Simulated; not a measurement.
# The substitutional impurity Hf_Mg in MgO (Fm-3m) at charge −1

One charge state (−1) of a substitutional impurity in MgO (Fm-3m), run in a cell of 54 host atoms with 1 Mg taken out and 1 Hf put in.

Main program and level: unnamed code; plane-wave PAW DFT, r2SCAN; relaxation and single points of a defect supercell at fixed charge in a uniform background.

## 1. Set-up

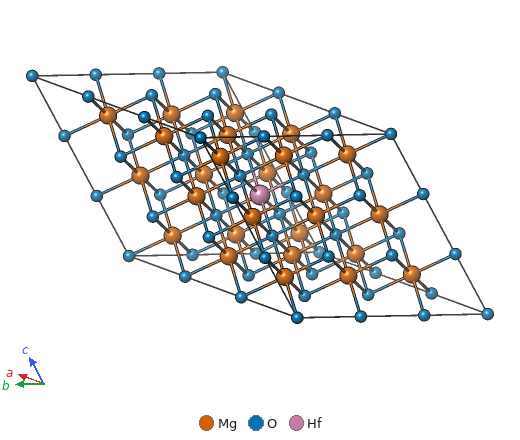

The starting structure, seen from a free direction (magnesium orange, oxygen blue, hafnium pink). Bonds to atoms that aren't drawn are left out. Some periodic images of atoms are drawn too.

The cell holds 54 atoms: 26 Mg, 27 O and 1 Hf. Its edges and angles: a = 8.925 Å, b = 8.925 Å, c = 8.925 Å, α = 60.0°, β = 60.0°, γ = 60.0°. It derives from MgO (space group Fm-3m). Nearest the centre at fractional (0.667, 0.667, 0.333): Hf51 at 0.00 Å, O28 at 2.10 Å, O44 at 2.10 Å, O32 at 2.10 Å, O34 at 2.10 Å, O46 at 2.10 Å, O50 at 2.10 Å, Mg9 at 2.98 Å. The cell carries charge −1.

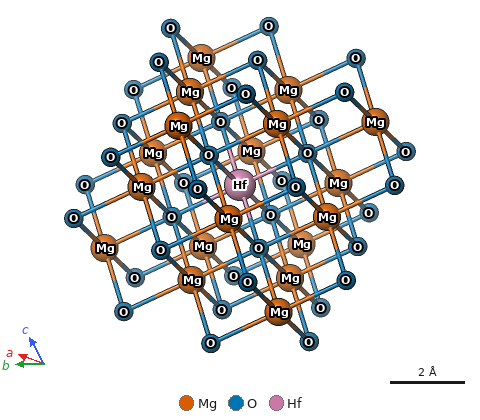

The atoms within 5 Å of the centre.

As a file:

```xyz
54
Lattice="0.0000 6.3112 6.3112 6.3112 0.0000 6.3112 6.3112 6.3112 0.0000" Properties=species:S:1:pos:R:3 pbc="T T T"
Mg    0.0000    0.0000    0.0000
O     2.1037    2.1037    2.1037
Mg    2.1037    2.1037    0.0000
O     4.2075    4.2075    2.1037
Mg    4.2075    4.2075    0.0000
O     6.3112    6.3112    2.1037
Mg    2.1037    0.0000    2.1037
O     4.2075    2.1037    4.2075
Mg    4.2075    2.1037    2.1037
O     6.3112    4.2075    4.2075
Mg    6.3112    4.2075    2.1037
O     8.4150    6.3112    4.2075
Mg    4.2075    0.0000    4.2075
O     6.3112    2.1037    6.3112
Mg    6.3112    2.1037    4.2075
O     8.4150    4.2075    6.3112
Mg    8.4150    4.2075    4.2075
O    10.5187    6.3112    6.3112
Mg    0.0000    2.1037    2.1037
O     2.1037    4.2075    4.2075
Mg    2.1037    4.2075    2.1037
O     4.2075    6.3112    4.2075
Mg    4.2075    6.3112    2.1037
O     6.3112    8.4150    4.2075
Mg    2.1037    2.1037    4.2075
O     4.2075    4.2075    6.3112
Mg    4.2075    4.2075    4.2075
O     6.3112    6.3112    6.3112
Mg    6.3112    6.3112    4.2075
O     8.4150    8.4150    6.3112
Mg    4.2075    2.1037    6.3112
O     6.3112    4.2075    8.4150
Mg    6.3112    4.2075    6.3112
O     8.4150    6.3112    8.4150
Mg    8.4150    6.3112    6.3112
O    10.5187    8.4150    8.4150
Mg    0.0000    4.2075    4.2075
O     2.1037    6.3112    6.3112
Mg    2.1037    6.3112    4.2075
O     4.2075    8.4150    6.3112
Mg    4.2075    8.4150    4.2075
O     6.3112   10.5187    6.3112
Mg    2.1037    4.2075    6.3112
O     4.2075    6.3112    8.4150
Mg    4.2075    6.3112    6.3112
O     6.3112    8.4150    8.4150
Mg    6.3112    8.4150    6.3112
O     8.4150   10.5187    8.4150
Mg    4.2075    4.2075    8.4150
O     6.3112    6.3112   10.5187
Hf    6.3112    6.3112    8.4150
O     8.4150    8.4150   10.5187
Mg    8.4150    8.4150    8.4150
O    10.5187   10.5187   10.5187
```

Screening for the image-charge correction: ε∞ = 3.24, ε0 = 10.37, from a response run on this crystal (DFPT, PBEsol) at that run's own cell.

The cell's shortest repeat is 8.9 Å.

The total moment is held at 1 μB.

## 2. Relaxation, r2SCAN

Each atom starts 0.05 Å or so off its site in a random direction: a symmetric start keeps its symmetry, and would miss off-centre moves and Jahn–Teller distortions. Forces are taken at one point at (¼, ¼, ¼). The cell holds 1 electron more than the neutral one, with a uniform background that keeps it neutral on the whole. The electron count is odd, so at least one spin is unpaired; this run locks the moment at 1 μB.

Input file qm1_M1.relax/input.yaml:

```yaml
crystal:
  lattice:
    - [0.0, 2.10374764, 2.10374764]
    - [2.10374764, 0.0, 2.10374764]
    - [2.10374764, 2.10374764, 0.0]
  atoms:
    - { symbol: Mg, position: [0.0, 0.0, 0.0] }
    - { symbol: O, position: [0.5, 0.5, 0.5] }
  supercell: [3, 3, 3]
  defects: [{ substitution: { at: 50, symbol: Hf } }]
total_charge: -1
basis:
  ecutwfc: 500
  xc_grid: 2
hamiltonian:
  xc: r2scan
  pseudopotentials: { kind: paw, paw: { folder: soft_1 } }
kpoints:
  mp_grid: { grid: [1, 1, 1], shift: [0.25, 0.25, 0.25] }
magnetization:
  spin_polarized: true
  initial_magnetization: 1
  spin_locking: { lock_magnetization: hard }
scf:
  occupations: { method: fixed }
  max_iter: 100
output:
  forces: true
  charged_corrections: { epsilon: 3.24, static_epsilon: 10.37 }
relax:
  f_tol: 0.02
  max_steps: 80
  random_displacement: { amplitude: 0.05, seed: 2332 }
checkpoint:
  write: "../qm1_M1.relax.run"
  compress: false
  write_wavefunctions: true
  write_every: 100000
```

On the command line:

```
> dft run input.yaml --threads 4 --pin off --max-ram 7536MiB --backend cpu --events-out ev --progress --plain --runs-dir out
```

Numbers of over 12 decimals in the logs are rounded to 6 here.

The program printed:

```text
[... repeated set-up lines and file paths are left out, and long positions are rounded to six places ...]
Warning: This run holds its total moment fixed (magnetization.spin_locking.lock_magnetization: hard) and mixes its density by anderson or broyden (scf.mixing.algorithm, typed or taken by auto). [...]
Engine: dft, x86_64-unknown-linux-gnu
Pseudopotentials: kind: paw
Pseudopotential: Mg, paw, valence charge 10, recommended cutoff 500 eV (meta_gga), soft_1/Mg.paw
Pseudopotential: O, paw, valence charge 6, recommended cutoff 500 eV (meta_gga), soft_1/O.paw
Pseudopotential: Hf, paw, valence charge 26, recommended cutoff 500 eV (meta_gga), soft_1/Hf.paw
Functional definition: r2SCAN
  parameter k0 = 0.174
  parameter k1 = 0.065
  parameter a1 = 4.9479
  exchange = r2scan_x(k0 = k0, k1 = k1, a1 = a1)
  correlation = r2scan_c
Crystal: 54 atoms, lattice volume = 502.776 Å³
Basis set: ecut = 500 eV, 12675 PW (Γ), exchange–correlation on 144×144×144 points (8 copies of the dense FFT grid, shifted against one another)
Bands: 279, of which v1, the nominal top of the filled ones, is band 225 counted from 1 (224 counted from 0)
Symmetry: 1 space group operations
k-points: 1
Non-local potential: Mg, projectors of the file, l = 0: 3, l = 1: 2, l = 2: 1
Non-local potential: O, projectors of the file, l = 0: 2, l = 1: 2, l = 2: 1
Non-local potential: Hf, projectors of the file, l = 0: 3, l = 1: 2, l = 2: 2, l = 3: 3
PAW form: soft (Blöchl's): semilocal exchange-correlation on the pseudo side does not see the compensation charge
PAW frozen core: Mg, regenerated for the run's functional (the file was generated under x = pbe(κ = 0.804, μ = 0.219515), c = pbe(β = 0.066725))
PAW frozen core: O, regenerated for the run's functional (the file was generated under x = pbe(κ = 0.804, μ = 0.219515), c = pbe(β = 0.066725))
PAW frozen core: Hf, regenerated for the run's functional (the file was generated under x = pbe(κ = 0.804, μ = 0.219515), c = pbe(β = 0.066725))
PAW one-centre angular grid: Mg, 302 points (default); XC on 224 Gauss nodes
PAW one-centre angular grid: O, 302 points (default); XC on 160 Gauss nodes
PAW one-centre angular grid: Hf, 974 points (default); XC on 224 Gauss nodes
Initial density: superposition of atomic densities (chi_scale 0.1, normalization cell, long waves kept (reshape's long-wave potential 0.27 eV rms))
Starting moments: Σ|m| = 1 μB on 54 of 54 sites
Initial wavefunctions: pseudopotential atomic-orbital guess
Functional: x = r2scan, c = r2scan; τ floored in thin density (d = 2e-4 eV/Å³)
SCF iter   1: F=—  HF=-81240.460675 eV  |F-HF|=—  |Δ(HF+E_count)|=         —  Δρ=4.89e-2 (↑4.89e-2 ↓4.61e-2)  dr2=6.56e1  dr2_τ=1.01e0  dr2_m=2.58e-1  M=1.000 μB ∫|m|=1.064 μB  β_m=1.20  ethr=3.10e-3  ⟨swp⟩=4.0  Hψ=1605  notcnv=0  defer=104
preconditioner: auto → Resta (q_TF=auto, 2.677 Å⁻¹)  ε∞=3.1  [insulator: Δε(μ)=0.035 eV  Ē_g=17.334 eV  n_scr=168 (ndim 8)  ℏωp=25.3 eV  f_vac=0.000  ε∞_Penn≈3.1]
spin=Collinear: Resta preconditioning applied to the charge; magnetization (m = ρ↑ − ρ↓) channel mixes plain (no charge-response kernel on spin).
SCF iter   2: F=—  HF=-81236.536632 eV  |F-HF|=—  |Δ(HF+E_count)|=    3.92e0  Δρ=2.91e-2 (↑2.86e-2 ↓2.91e-2)  dr2=2.06e1  dr2_τ=1.81e-1  dr2_m=1.73e-2  M=1.000 μB ∫|m|=1.195 μB  β_m=1.20  ethr=3.10e-3  ⟨swp⟩=3.5  Hψ=1008  notcnv=0  defer=105  κ⁻¹=1.0e0(r=1)
SCF iter   3: F=—  HF=-81239.732307 eV  |F-HF|=—  |Δ(HF+E_count)|=    3.20e0  Δρ=1.51e-2 (↑1.48e-2 ↓1.51e-2)  dr2=5.28e0  dr2_τ=7.10e-2  dr2_m=1.99e-2  M=1.000 μB ∫|m|=1.125 μB  β_m=1.20  ethr=3.10e-3  ⟨swp⟩=3.5  Hψ=1014  notcnv=0  defer=101  κ⁻¹=8.2e-2(r=2)
SCF iter   4: F=—  HF=-81239.471200 eV  |F-HF|=—  |Δ(HF+E_count)|=   2.61e-1  Δρ=1.27e-2 (↑1.27e-2 ↓1.26e-2)  dr2=2.72e0  dr2_τ=2.49e-2  dr2_m=5.18e-4  M=1.000 μB ∫|m|=1.119 μB  β_m=1.20  ethr=1.18e-3  ⟨swp⟩=2.0  Hψ=784  notcnv=0  defer=104  κ⁻¹=3.5e-3(r=3)
SCF iter   5: F=—  HF=-81241.134208 eV  |F-HF|=—  |Δ(HF+E_count)|=    1.66e0  Δρ=1.45e-2 (↑1.45e-2 ↓1.42e-2)  dr2=1.09e1  dr2_τ=1.59e-1  dr2_m=5.22e-2  M=1.000 μB ∫|m|=1.551 μB  β_m=1.20  ethr=6.06e-4  ⟨swp⟩=3.5  Hψ=937  notcnv=0  defer=105  κ⁻¹=1.0e-3(r=4)
SCF iter   6: F=—  HF=-81240.458451 eV  |F-HF|=—  |Δ(HF+E_count)|=   6.76e-1  Δρ=4.53e-3 (↑4.53e-3 ↓4.18e-3)  dr2=5.21e-1  dr2_τ=5.48e-3  dr2_m=1.68e-2  M=1.000 μB ∫|m|=1.255 μB  β_m=1.20  ethr=6.06e-4  ⟨swp⟩=3.5  Hψ=1008  notcnv=0  defer=105  κ⁻¹=7.0e-4(r=5)
SCF iter   7: F=—  HF=-81240.459172 eV  |F-HF|=—  |Δ(HF+E_count)|=   7.20e-4  Δρ=2.84e-3 (↑2.84e-3 ↓2.67e-3)  dr2=2.13e-1  dr2_τ=2.52e-3  dr2_m=1.12e-3  M=1.000 μB ∫|m|=1.303 μB  β_m=1.20  ethr=1.16e-4  ⟨swp⟩=3.0  Hψ=932  notcnv=0  defer=105  κ⁻¹=2.0e-4(r=6)
SCF iter   8: F=—  HF=-81240.452891 eV  |F-HF|=—  |Δ(HF+E_count)|=   6.28e-3  Δρ=2.07e-3 (↑2.07e-3 ↓1.41e-3)  dr2=3.87e-2  dr2_τ=5.89e-4  dr2_m=3.00e-3  M=1.000 μB ∫|m|=1.546 μB  β_m=1.20  ethr=4.74e-5  ⟨swp⟩=3.0  Hψ=865  notcnv=0  defer=105  κ⁻¹=5.9e-5(r=7)
SCF iter   9: F=—  HF=-81240.460134 eV  |F-HF|=—  |Δ(HF+E_count)|=   7.24e-3  Δρ=2.31e-3 (↑2.31e-3 ↓1.27e-3)  dr2=5.01e-2  dr2_τ=7.02e-4  dr2_m=3.91e-3  M=1.000 μB ∫|m|=1.651 μB  β_m=1.20  ethr=8.63e-6  ⟨swp⟩=2.5  Hψ=852  notcnv=0  defer=105  κ⁻¹=5.0e-6(r=8)
SCF iter  10: F=—  HF=-81240.454016 eV  |F-HF|=—  |Δ(HF+E_count)|=   6.12e-3  Δρ=2.68e-3 (↑2.68e-3 ↓1.17e-3)  dr2=7.47e-2  dr2_τ=1.20e-3  dr2_m=7.28e-3  M=1.000 μB ∫|m|=1.630 μB  β_m=1.20  ethr=8.63e-6  ⟨swp⟩=3.0  Hψ=864  notcnv=0  defer=105  κ⁻¹=4.0e-6(r=8)
SCF iter  11: F=—  HF=-81240.456841 eV  |F-HF|=—  |Δ(HF+E_count)|=   2.82e-3  Δρ=2.67e-3 (↑2.67e-3 ↓1.16e-3)  dr2=7.24e-2  dr2_τ=1.22e-3  dr2_m=7.44e-3  M=1.000 μB ∫|m|=1.652 μB  β_m=1.20  ethr=8.63e-6  ⟨swp⟩=2.0  Hψ=702  notcnv=0  defer=105  κ⁻¹=1.9e-6(r=8)
SCF iter  12: F=—  HF=-81240.478203 eV  |F-HF|=—  |Δ(HF+E_count)|=   2.14e-2  Δρ=4.09e-3 (↑4.09e-3 ↓1.31e-3)  dr2=2.98e-1  dr2_τ=4.05e-3  dr2_m=1.76e-2  M=1.000 μB ∫|m|=2.069 μB  β_m=1.20  ethr=8.63e-6  ⟨swp⟩=4.0  Hψ=871  notcnv=0  defer=105  κ⁻¹=1.5e-6(r=8)
SCF iter  13: F=—  HF=-81240.489095 eV  |F-HF|=—  |Δ(HF+E_count)|=   1.09e-2  Δρ=5.26e-3 (↑5.26e-3 ↓2.59e-3)  dr2=7.00e-1  dr2_τ=7.45e-3  dr2_m=1.23e-2  M=1.000 μB ∫|m|=2.462 μB  β_m=1.20  ethr=8.63e-6  ⟨swp⟩=4.0  Hψ=989  notcnv=0  defer=105  κ⁻¹=2.8e-6(r=8)
SCF iter  14: F=—  HF=-81240.470504 eV  |F-HF|=—  |Δ(HF+E_count)|=   1.86e-2  Δρ=5.40e-3 (↑5.40e-3 ↓2.86e-3)  dr2=7.06e-1  dr2_τ=7.17e-3  dr2_m=1.08e-2  M=1.000 μB ∫|m|=2.505 μB  β_m=1.20  ethr=8.63e-6  ⟨swp⟩=3.0  Hψ=1004  notcnv=0  defer=105  κ⁻¹=9.4e-5(r=8)
[...]
SCF iter   4: F=—  HF=-81242.014014 eV  |F-HF|=—  |Δ(HF+E_count)|=   4.38e-5  Δρ=6.83e-5 (↑6.56e-5 ↓6.83e-5)  dr2=5.50e-5  dr2_τ=5.67e-7  dr2_m=3.57e-7  M=1.000 μB ∫|m|=2.453 μB  β_m=1.20  ethr=6.58e-8  ⟨swp⟩=2.5  Hψ=859  notcnv=0  defer=102  κ⁻¹=8.9e-3(r=3)
SCF iter   5: F=—  HF=-81242.014609 eV  |F-HF|=—  |Δ(HF+E_count)|=   5.95e-4  Δρ=3.19e-5 (↑3.19e-5 ↓3.03e-5)  dr2=1.27e-5  dr2_τ=1.52e-7  dr2_m=1.92e-7  M=1.000 μB ∫|m|=2.453 μB  β_m=1.20  ethr=1.22e-8  ⟨swp⟩=2.0  Hψ=856  notcnv=0  defer=102  κ⁻¹=2.1e-3(r=4)
SCF iter   6: F=—  HF=-81242.014614 eV  |F-HF|=—  |Δ(HF+E_count)|=   4.76e-6  Δρ=1.45e-5 (↑1.45e-5 ↓1.28e-5)  dr2=2.38e-6  dr2_τ=3.84e-8  dr2_m=6.31e-8  M=1.000 μB ∫|m|=2.453 μB  β_m=1.20  ethr=2.83e-9  ⟨swp⟩=2.0  Hψ=854  notcnv=0  defer=102  κ⁻¹=6.7e-4(r=5)
SCF iter   7: F=—  HF=-81242.014615 eV  |F-HF|=—  |Δ(HF+E_count)|=   8.31e-7  Δρ=8.06e-6 (↑8.06e-6 ↓6.71e-6)  dr2=5.87e-7  dr2_τ=7.56e-9  dr2_m=1.18e-8  M=1.000 μB ∫|m|=2.454 μB  β_m=1.20  ethr=5.30e-10  ⟨swp⟩=2.0  Hψ=854  notcnv=0  defer=102  κ⁻¹=1.4e-4(r=6)
SCF iter   8: F=—  HF=-81242.014615 eV  |F-HF|=—  |Δ(HF+E_count)|=   4.22e-8  Δρ=4.92e-6 (↑4.92e-6 ↓4.42e-6)  dr2=2.46e-7  dr2_τ=2.41e-9  dr2_m=1.97e-9  M=1.000 μB ∫|m|=2.453 μB  β_m=1.20  ethr=1.31e-10  ⟨swp⟩=2.0  Hψ=854  notcnv=0  defer=102  κ⁻¹=3.3e-5(r=7)
SCF iter   9: F=—  HF=-81242.014615 eV  |F-HF|=—  |Δ(HF+E_count)|=   5.22e-8  Δρ=2.08e-6 (↑1.81e-6 ↓2.08e-6)  dr2=5.13e-8  dr2_τ=7.06e-10  dr2_m=1.63e-9  M=1.000 μB ∫|m|=2.453 μB  β_m=1.20  ethr=2.23e-11  ⟨swp⟩=3.0  Hψ=1830  notcnv=0  κ⁻¹=1.0e-5(r=8)
SCF iter  10: F=-81242.014615 eV  HF=-81242.014615 eV  |F-HF|=4.34e-9  |Δ(HF+E_count)|=   3.82e-8  Δρ=1.03e-6 (↑1.03e-6 ↓8.66e-7)  dr2=7.25e-9  dr2_τ=2.56e-10  dr2_m=8.08e-10  M=1.000 μB ∫|m|=2.453 μB  ethr=1.14e-11  ⟨swp⟩=4.0  Hψ=1469  notcnv=0
SCF 8 converged in 10 iterations: F = -81242.014615 eV  dr2 = 7.25e-9
relax step   8: F+E_penalty+E_count = -81242.01461502 eV  Δ(F+E_penalty+E_count) = -3.841e-4 eV  max|allowed force component| = 1.554e-2 eV/Å  Δτ_max = 0.0062 Å  (10 SCF iters, accepted)
NSCF: frozen V_eff on 1 k-points
the band table was solved once a step of the walk had ended and its energy, with any forces and stress, was formed, with the checks that follow a solve (2311 applications of the Hamiltonian). They found nothing against the state; [...]
iter 1 solved again at ethr=1.63e-12 eV; its pass at ethr=3.10e-3 eV (dr2=7.32e-9 eV) is discarded
SCF iter   1: F=—  HF=-81242.014615 eV  |F-HF|=—  |Δ(HF+E_count)|=         —  Δρ=1.03e-6 (↑1.03e-6 ↓8.66e-7)  dr2=7.26e-9  dr2_τ=2.57e-10  dr2_m=8.09e-10  M=1.000 μB ∫|m|=2.453 μB  β_m=1.20  ethr=1.63e-12  ⟨swp⟩=2.0  Hψ=1946  notcnv=0
SCF iter   2: F=-81242.014615 eV  HF=-81242.014615 eV  |F-HF|=7.86e-10  |Δ(HF+E_count)|=   5.53e-9  Δρ=8.86e-7 (↑8.86e-7 ↓6.48e-7)  dr2=6.05e-9  dr2_τ=1.10e-10  dr2_m=2.43e-10  M=1.000 μB ∫|m|=2.453 μB  ethr=1.62e-12  ⟨swp⟩=3.0  Hψ=1328  notcnv=0
SCF 9 converged in 2 iterations: F = -81242.014615 eV  dr2 = 6.05e-9
NSCF: frozen V_eff on 1 k-points
the band table was solved once a step of the walk had ended and its energy, with any forces and stress, was formed, with the checks that follow a solve (1618 applications of the Hamiltonian). They found nothing against the state; [...]
SCF converged after 2 iterations
Stability not checked: this state was not tested for a lower state beside it, because the mixer in use, unlike msr1, does not test its closes by its own steps (another_mixer; see scf.mixing.algorithm and scf.lower_state_search)
Magnetization: 1.0000 μB (225.0000 up, 224.0000 down)
Absolute magnetization: 2.4806 μB (∫|ρ↑−ρ↓|, with the PAW one-centre terms)
Spin contamination: 0.8130 ħ² per cell (⟨S²⟩ above its minimum at these occupations)
Per-site moments (μB) at R_I (Å): [(-0.00352419, 0.836243), (-0.00626844, 0.850821), (-0.00529894, 0.865741), [... 51 left out ...]
Free energy (F): -81242.014615 eV
Harris-Foulkes:  -81242.014615 eV  (|F-HF|=7.86e-10)
Internal energy: -81242.014615 eV  (E = F + TS)
E sigma→0 (E₀):  -81242.014615 eV
Fermi energy:    14.289902 (↑ 13.633144, ↓ 14.289902) eV
--- Per-component energies (eV) ---
  E_band       = -8055.151362
  E_kinetic    = 6980.301266
  E_local      = -51388.524531  (includes V_loc(G=0)·N_el)
  E_nonlocal   = 6526.830908
  E_hartree    = 18232.333467
  E_xc         = -2907.230478
  E_vxc        = -4105.888207  (∫ρ·V_xc dr)
  E_paw        = -20086.476029  (= ΣΔE_a)
  E_vpaw       = -2790.508292  (= ΣTr[D̂ρ^β])
  E_aug_tail   = 0.007597  (compensation charges beyond the density's cutoff)
  E_vtau       = 257.962908  (kinetic-family band-sum trace: ∫τ·v_τ [+ j·A + Jᵃ·Aᵃ] dr)
  E_ewald      = -38598.034549
  E_core_change = -1.222266  (= ΣΔE_core)
  E_smearing   = -0.000000  (= −TS)
  E_closure    = -0.000000  (closes the sum)
  E_deformation_potential = -18.990343  (in the stress; not in F)
  Σ components = -81242.014615   (vs F -81242.014615, Δ=0.00e0)
--- Forces (eV/Å), atoms counted from 1 ---
  atom   1  Mg    -0.00344674     0.00269549     0.00186971
  atom   2  O      0.00385092     0.00091043     0.00005110
  [... 25 atoms left out ...]
  atom  28  O      0.00461091     0.00737888     0.00094131
  [... 3 atoms left out ...]
  atom  32  O      0.00961838    -0.00962275    -0.00084719
  [... 1 atom left out ...]
  atom  34  O     -0.00765168     0.00895716    -0.00729241
  atom  35  Mg     0.00205047    -0.00403326     0.00035201
  [... 8 atoms left out ...]
  atom  44  O     -0.00930256     0.00942103    -0.00060105
  [... 1 atom left out ...]
  atom  46  O      0.00647331    -0.00149776    -0.00021269
  atom  47  Mg    -0.00465366    -0.00298076    -0.00442567
  [... 2 atoms left out ...]
  atom  50  O      0.00685777     0.00595290     0.00079256
  atom  51  Hf    -0.00282194    -0.01490988    -0.00262838
  [... 1 atom left out ...]
  atom  53  Mg     0.01328670     0.00907879     0.00090853
  [... 1 atom left out ...]
  max |Σ_I F_I| component: 3.24e-2 eV/Å
--- Charged-cell corrections in eV (Makov–Payne, q = -1.000 e, ε = 10.370) ---
  F (periodic)     = -81242.014615  (uncorrected; the corrections below are reported, never added to it)
  E_corr1          = +0.252188  (monopole, q²α_M/2εL)
  F Makov-Payne    = -81241.762427  (F + E_corr1; no measured alignment; for a localised charge, not one spread in a band: unchecked)
  no potential alignment in this run, which stands beside a crystal: run the host's input off dft write-host-input, and read the two finished runs by dft place-levels (neither reads a slab, a wire or a sheet, whose cell leaves a vacuum)
--- Band table (eV) ---
  k-point 0 ↑: bands = ["-66.8301", "-66.8260", "-66.7409", "-66.7385", [... 271 left out ...] "21.7861", "21.8920", "21.9257", "21.9559"]
  k-point 0 ↓: bands = ["-66.8332", "-66.8278", "-66.7449", "-66.7425", [... 271 left out ...] "21.7880", "21.8537", "21.9122", "21.9349"]
--- Relaxed structure (8 steps of the walk, 8 accepted, 0 SCFs on fresh bases) ---
  F+E_penalty+E_count = -81242.01461502 eV   max|allowed force component| = 1.554e-2 eV/Å
  atoms:
    - { symbol: Mg, position: [0.001239, 0.000220, -0.000316] }
    - { symbol: O, position: [0.166853, 0.165711, 0.166719] }
    [... 25 atoms left out ...]
    - { symbol: O, position: [0.492985, 0.491925, 0.507630] }
    [... 3 atoms left out ...]
    - { symbol: O, position: [0.485167, 0.847918, 0.166717] }
    [... 1 atom left out ...]
    - { symbol: O, position: [0.482300, 0.850034, 0.501167] }
    - { symbol: Mg, position: [0.330549, 0.666235, 0.670561] }
    [... 8 atoms left out ...]
    - { symbol: O, position: [0.849064, 0.483983, 0.166680] }
    [... 1 atom left out ...]
    - { symbol: O, position: [0.850940, 0.481230, 0.501202] }
    - { symbol: Mg, position: [0.667366, 0.329394, 0.670626] }
    [... 2 atoms left out ...]
    - { symbol: O, position: [0.840679, 0.839569, 0.159656] }
    - { symbol: Hf, position: [0.666867, 0.665727, 0.335701] }
    [... 1 atom left out ...]
    - { symbol: Mg, position: [0.666871, 0.665688, 0.665042] }
    [... 1 atom left out ...]
```

The job ended after 6.1 min (4 threads of Intel Xeon Platinum 8175M at 2.50GHz (Skylake/Cascade Lake), shared host; peak memory 2.6 GiB).

(Continued in part 2 of 2.)

[Logs are printed without paths, hosts, clocks, repeated set-up lines and the standing remarks that a program may print on its own settings, such as how far it seeks lower states.]

[Hosts, paths, dates, database ids (printed as entryN), source tags and the programs' standing remarks are cut or masked in the printed files.]

[A defect's name tells the site on which it was built; relaxed atoms can leave that site.]

[For some hosts the program warned that the k-mesh of the response run may be too coarse for force constants and the static dielectric constant; such warnings are not shown here.]
